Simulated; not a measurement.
## W3S8 (charge +1): single-point calculation

The run: single-point calculation of W3S8 (defect cell, 11 atoms in the cell, total charge +1). Method and program: DFT, PBE, plane waves, PAW, no spin polarisation.

The structure derives from a Materials Project entry. Figures and captions count atoms from 1; the log counts them from 0 in places.

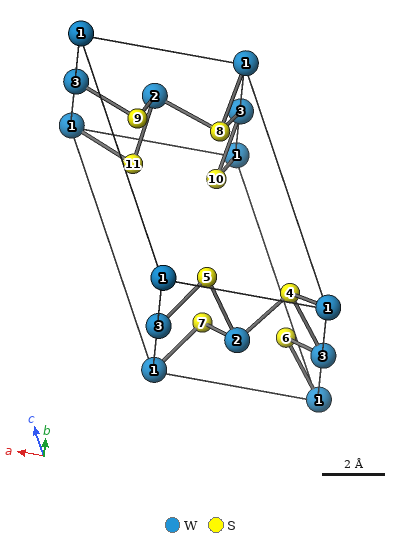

*The structure as given in the input (ball-and-stick view of the cell of the calculation, seen at an oblique angle; atoms are numbered from 1 in the order of the input).*

Near neighbours in the crystal (not all of them lie inside the picture): W has 6 S at 2.38 to 2.45 Å; S has 3 W at 2.45 Å; S has 2 W at 2.38 Å.

Results in brief

| quantity | value |
| --- | --- |
| outcome | converged |
| electrons treated | 89 |
| free energy | −38381.5452 eV |
| Fermi energy | 6.182 eV |
| gap on the k-point mesh | none (metallic) |
| largest force (length of the vector) | 0.261 eV/Å |
| hardware | 4 threads of Arm Neoverse V2, 24 GiB of memory available, shared host |
| wall time | 3.4 s (CPU time 13 s) |
| peak memory | 0.65 GiB |

Settings chosen away from the usual ones: total_charge set to 1; scf.occupations.method set to fermi_dirac (from gaussian); scf.occupations.width set to 0.2 (from 0.01); kpoints.mp_grid.shift set to [0.5, 0.5, 0.5] (from [0.0, 0.0, 0.0]). These settings are looser than, or depart from, a standard set-up, so the numbers are not reference values for this system. The program warns: the k-point mesh lowers the symmetry that the run can use. Spin–orbit coupling is left out, which matters for W. The cell holds an odd number of electrons but the run has no spin polarisation, so it comes out as a metal.

The input
```yaml
crystal:
  lattice:
    - [3.1877473365, -5.5213403485, 0.0]
    - [6.375494673, 0.0, 0.0]
    - [3.1877473365, -1.8404467828, 7.4744489262]
  atoms:
    - { symbol: W, position: [0.9917177981, 1.0145185045, 0.0020458992] }
    - { symbol: W, position: [0.5145185045, 0.4917177981, 0.0020458992] }
    - { symbol: W, position: [0.9917177981, 0.4917177981, 0.0020458992] }
    - { symbol: S, position: [0.0983358969, 0.5983358969, 0.2049923093] }
    - { symbol: S, position: [0.5982534248, 0.5912664427, 0.2122267077] }
    - { symbol: S, position: [0.0912664427, 0.0982534248, 0.2122267077] }
    - { symbol: S, position: [0.5982534248, 0.0982534248, 0.2122267077] }
    - { symbol: S, position: [0.2336238222, 0.7336238222, 0.7991285333] }
    - { symbol: S, position: [0.7382699922, 0.7316503526, 0.791809663] }
    - { symbol: S, position: [0.2316503526, 0.2382699922, 0.791809663] }
    - { symbol: S, position: [0.7382699922, 0.2382699922, 0.791809663] }
  host:
    lattice:
      - [1.5938736683, 0.9202233914, 7.4744489262]
      - [-1.5938736683, 0.9202233914, 7.4744489262]
      - [0.0, -1.8404467828, 7.4744489262]
    atoms:
      - { symbol: W, position: [0.0006774492, 0.0006774492, 0.0006774492] }
      - { symbol: S, position: [0.4040742748, 0.4040742748, 0.4040742748] }
      - { symbol: S, position: [0.263948276, 0.263948276, 0.263948276] }
basis:
  ecutwfc: 420
  xc_grid: 2
kpoints:
  mp_grid: { grid: [3, 3, 3], shift: [0.5, 0.5, 0.5] }
hamiltonian:
  xc: pbe
scf:
  occupations: { method: fermi_dirac, width: 0.2 }
output:
  forces: true
  eigenvalues: true
total_charge: 1
```

Launched with:
```bash
dft run input.yaml --threads 4 --pin off --max-ram 8192MiB --backend cpu --events-out ev --progress --plain --runs-dir out
```

The program's output
```
Warning: crystal.symmetry: narrowed to the stabiliser of the k-point mesh — unitary ops 6 → 2; excluded 4 operations that carry a point of the 3×3×3 mesh (shift [0.5, 0.5, 0.5]) off the mesh (the run samples exactly the mesh kpoints.mp_grid names, as under crystal.symmetry.detect: false, and its converged state has the mesh's symmetry, not the crystal's; ε∞, the Born charges and the force constants of a linear response (`dielectric:` by the response, `phonons.method: dfpt`) are averaged over those of the crystal's operations that the state keeps within a tolerance, where `mesh_tensors`, `unaveraged_element` or `gamma_mean_max_change_ev_ang2` stands beside them; a row that `dielectric.field_direction` solves alone is averaged likewise, with nothing beside; a Γ-centred mesh of equal divisions is mapped onto itself by every operation and keeps the whole group, as does a half-shifted one under kpoints.further_shifts: images)
band count auto-derived: 59 (N_el = 89.0; filled up to band 45; 56 by the electrons, moments and atoms)
Engine: dft, aarch64-unknown-linux-gnu
Pseudopotentials: kind: paw
Pseudopotential: W, paw, valence charge 14, recommended cutoff 420 eV (normal), W.paw
Pseudopotential: S, paw, valence charge 6, recommended cutoff 420 eV (normal), S.paw
Functional definition: PBE
  parameter kappa = 0.804
  parameter beta = 0.06672455060314922
  exchange = pbe_x(kappa = kappa, mu = beta*pi^2/3)
  correlation = pbe_c(beta = beta)
Crystal: 11 atoms, lattice volume = 263.110 Å³
Basis set: ecut = 420 eV, 5185 PW (Γ), exchange–correlation on 90×90×120 points (8 copies of the dense FFT grid, shifted against one another)
Bands: 59, of which v1, the nominal top of the filled ones, is band 45 counted from 1 (44 counted from 0)
Symmetry: 2 space group operations
k-points: 10 of 27 (time reversal used)
Non-local potential: W, projectors of the file, l = 0: 3, l = 1: 2, l = 2: 2, l = 3: 1
Non-local potential: S, projectors of the file, l = 0: 2, l = 1: 2, l = 2: 2
PAW form: soft (Blöchl's): semilocal exchange-correlation on the pseudo side does not see the compensation charge
PAW one-centre angular grid: W, 590 points (default); XC on 64 Gauss nodes
PAW one-centre angular grid: S, 110 points (default); XC on 64 Gauss nodes
Initial density: superposition of atomic densities (neutral atoms scaled as one to the charged cell's electrons: chi_scale 0, normalization atom), corrected by the library's trained network
Initial wavefunctions: pseudopotential atomic-orbital guess
Functional: x = pbe(κ = 0.804, μ = 0.2195149727645171), c = pbe(β = 0.06672455060314922)
SCF iter   1: F=—  HF=-38383.222952 eV  |F-HF|=—  |Δ(HF+E_count)|=         —  Δρ=3.91e-2  dr2=1.41e1  ethr=1.77e-3  ⟨swp⟩=8.0  Hψ=2629  notcnv=0
preconditioner: auto → LDOS  [metal: Δε(μ)=0.074 eV  Ē_g=7.894 eV  σ=0.200 eV  W_gap=0.09  n_scr=52 (ndim 8)  ℏωp=18.5 eV  f_vac=0.180  D(μ)=6.68/eV (n_scr^D=46)  β→1.0]
SCF iter   2: F=—  HF=-38382.215605 eV  |F-HF|=—  |Δ(HF+E_count)|=    1.01e0  Δρ=2.48e-2  dr2=4.81e0  ethr=1.77e-3  ⟨swp⟩=3.0  Hψ=1357  notcnv=0
SCF iter   3: F=—  HF=-38381.558615 eV  |F-HF|=—  |Δ(HF+E_count)|=   6.57e-1  Δρ=3.38e-3  dr2=7.31e-2  ethr=1.77e-3  ⟨swp⟩=3.0  Hψ=1060  notcnv=0
SCF iter   4: F=—  HF=-38381.545878 eV  |F-HF|=—  |Δ(HF+E_count)|=   1.27e-2  Δρ=1.28e-3  dr2=7.59e-3  ethr=8.22e-5  ⟨swp⟩=2.3  Hψ=1064  notcnv=0
SCF iter   5: F=—  HF=-38381.545171 eV  |F-HF|=—  |Δ(HF+E_count)|=   7.08e-4  Δρ=3.32e-4  dr2=3.92e-4  ethr=8.53e-6  ⟨swp⟩=2.0  Hψ=879  notcnv=0
SCF iter   6: F=—  HF=-38381.545197 eV  |F-HF|=—  |Δ(HF+E_count)|=   2.61e-5  Δρ=1.19e-4  dr2=3.18e-5  ethr=4.41e-7  ⟨swp⟩=2.0  Hψ=919  notcnv=0
SCF iter   7: F=—  HF=-38381.545212 eV  |F-HF|=—  |Δ(HF+E_count)|=   1.52e-5  Δρ=3.13e-5  dr2=3.02e-6  ethr=3.58e-8  ⟨swp⟩=2.0  Hψ=862  notcnv=0
SCF iter   8: F=—  HF=-38381.545214 eV  |F-HF|=—  |Δ(HF+E_count)|=   1.88e-6  Δρ=8.97e-6  dr2=1.70e-7  ethr=3.39e-9  ⟨swp⟩=2.0  Hψ=901  notcnv=0
SCF iter   9: F=-38381.545214 eV  HF=-38381.545214 eV  |F-HF|=4.86e-9  |Δ(HF+E_count)|=   1.44e-7  Δρ=2.15e-6  dr2=1.36e-8  ethr=1.12e-10  ⟨swp⟩=6.4  Hψ=2567  notcnv=0
SCF 1 converged in 9 iterations: F = -38381.545214 eV  dr2 = 1.36e-8
  greatest PAW one-centre occupation: 1.000 electrons in one spin orbital (limit 2), on the W atom at site 1 (counted from 0), in its partial waves of l = 0
```

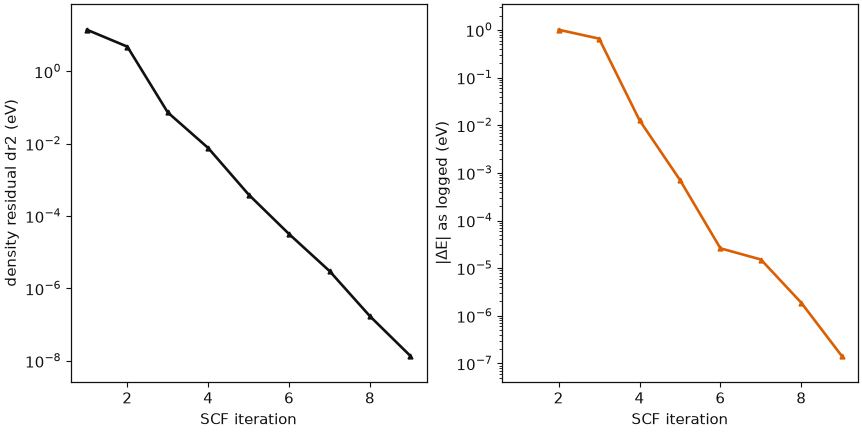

*Convergence of the self-consistent field: density residual dr2 and size of the energy change against the SCF iteration.*

The residual falls at every step.

```
SCF converged after 9 iterations
Free energy (F): -38381.545214 eV
Harris-Foulkes:  -38381.545214 eV  (|F-HF|=4.86e-9)
Internal energy: -38380.791109 eV  (E = F + TS)
E sigma→0 (E₀):  -38381.168161 eV
Entropy (-TS):   -0.754105 eV (-68.555 meV/atom)
Fermi energy:    6.182358 eV
--- Per-component energies (eV) ---
  E_band       = -954.442768
  E_kinetic    = 2180.270294
  E_local      = -8605.221532  (includes V_loc(G=0)·N_el)
  E_nonlocal   = 228.380391
  E_hartree    = 3525.081112
  E_xc         = -1561.937903
  E_vxc        = -1394.999063  (∫ρ·V_xc dr)
  E_paw        = -30487.942921  (= ΣΔE_a)
  E_vpaw       = -413.030862  (= ΣTr[D̂ρ^β])
  E_aug_tail   = -0.000178  (compensation charges beyond the density's cutoff)
  E_ewald      = -3659.420372
  E_smearing   = -0.754105  (= −TS)
  E_closure    = -0.000000  (closes the sum)
  E_deformation_potential = 12.580677  (in the stress; not in F)
  Σ components = -38381.545214   (vs F -38381.545214, Δ=0.00e0)
--- Forces (eV/Å), atoms counted from 1 ---
  atom   1  W     -0.21392492    -0.14896872    -0.01007246
  atom   2  W      0.02204824     0.25974878    -0.01007246
  atom   3  W      0.21566688    -0.12451533    -0.00983898
  atom   4  S     -0.00140994     0.00081403     0.10796823
  atom   5  S     -0.12143056    -0.05437880    -0.01310042
  atom   6  S     -0.01362186     0.13235135    -0.01310042
  atom   7  S      0.12450552    -0.07188330     0.00228293
  atom   8  S     -0.00135371     0.00078157    -0.11076477
  atom   9  S     -0.13009882    -0.05934826     0.02387805
  atom  10  S     -0.01365231     0.14234301     0.02387805
  atom  11  S      0.13327585    -0.07694685     0.00892982
  max |Σ_I F_I| component: 1.24e-5 eV/Å
--- Band table (eV; the first three rows and the last of 10) ---
  k-point 0: bands = ["-68.3808", "-68.3687", "-68.3611", "-32.7700", "-32.7572", "-32.7500", "-32.6243", "-32.5985", "-32.5547", "-32.5496", "-32.4746", "-32.4656", "-8.2311", "-6.7539", "-6.5567", "-6.2191", "-6.1966", "-6.1425", "-5.8820", "-5.8111", "0.0668", "0.0903", "0.2843", "0.8817", "1.1660", "1.1883", "1.6225", "2.0280", "2.0920", "2.2840", "2.5641", "3.2047", "3.4173", "3.6282", "3.8143", "3.8419", "3.9250", "4.3549", "4.6766", "4.7029", "4.7765", "5.2127", "5.2561", "6.1954", "6.2813", "6.3287", "6.5714", "7.1913", "8.4089", "8.8021", "8.9303", "9.1751", "9.2419", "9.2727", "9.4721", "9.8198", "10.4564", "10.7411", "10.8416"]
  k-point 1: bands = ["-68.3808", "-68.3687", "-68.3611", "-32.7700", "-32.7572", "-32.7500", "-32.6243", "-32.5985", "-32.5547", "-32.5496", "-32.4746", "-32.4656", "-8.2201", "-6.7761", "-6.5597", "-6.2159", "-6.2010", "-6.1467", "-5.8755", "-5.8060", "0.0756", "0.0828", "0.3498", "0.8971", "1.1787", "1.1984", "1.6349", "1.9979", "2.0647", "2.2681", "2.5664", "3.1955", "3.4203", "3.6152", "3.8060", "3.8246", "3.9679", "4.4147", "4.4678", "4.6881", "4.7114", "5.2176", "5.3192", "6.1829", "6.2634", "6.3577", "6.5945", "7.2896", "8.4026", "8.8430", "8.9232", "9.1733", "9.2284", "9.2652", "9.4798", "9.8942", "10.4530", "10.8248", "10.8655"]
  k-point 2: bands = ["-68.3808", "-68.3687", "-68.3611", "-32.7700", "-32.7572", "-32.7499", "-32.6243", "-32.5985", "-32.5547", "-32.5496", "-32.4746", "-32.4656", "-8.2239", "-6.7684", "-6.5572", "-6.2174", "-6.1987", "-6.1476", "-5.8799", "-5.8051", "0.0732", "0.0859", "0.3260", "0.8910", "1.1688", "1.2024", "1.6257", "2.0179", "2.0641", "2.2744", "2.5682", "3.2114", "3.4133", "3.6268", "3.8006", "3.8294", "3.9633", "4.3845", "4.5513", "4.6864", "4.7072", "5.2130", "5.3132", "6.1928", "6.2648", "6.3390", "6.5972", "7.2578", "8.3939", "8.8387", "8.9202", "9.1754", "9.2357", "9.2637", "9.4739", "9.8578", "10.5139", "10.7267", "10.8806"]
  k-point 9: bands = ["-68.3795", "-68.3687", "-68.3624", "-32.7701", "-32.7277", "-32.6842", "-32.6469", "-32.5907", "-32.5574", "-32.5547", "-32.5427", "-32.4732", "-7.7038", "-7.2208", "-6.5300", "-6.3610", "-6.2592", "-6.1832", "-6.0302", "-5.7969", "0.6497", "0.7276", "1.0745", "1.0765", "1.2511", "1.3553", "1.7162", "2.2699", "2.3419", "2.3583", "2.6510", "2.8421", "2.8469", "3.0671", "3.3331", "3.3652", "3.5613", "4.1087", "4.1494", "4.7069", "4.8982", "4.9744", "5.0114", "5.2359", "6.3162", "6.6167", "6.7254", "6.8282", "8.1584", "8.3390", "8.6452", "9.0489", "9.1919", "9.2177", "9.4392", "9.5236", "10.1318", "10.8451", "11.0513"]
```
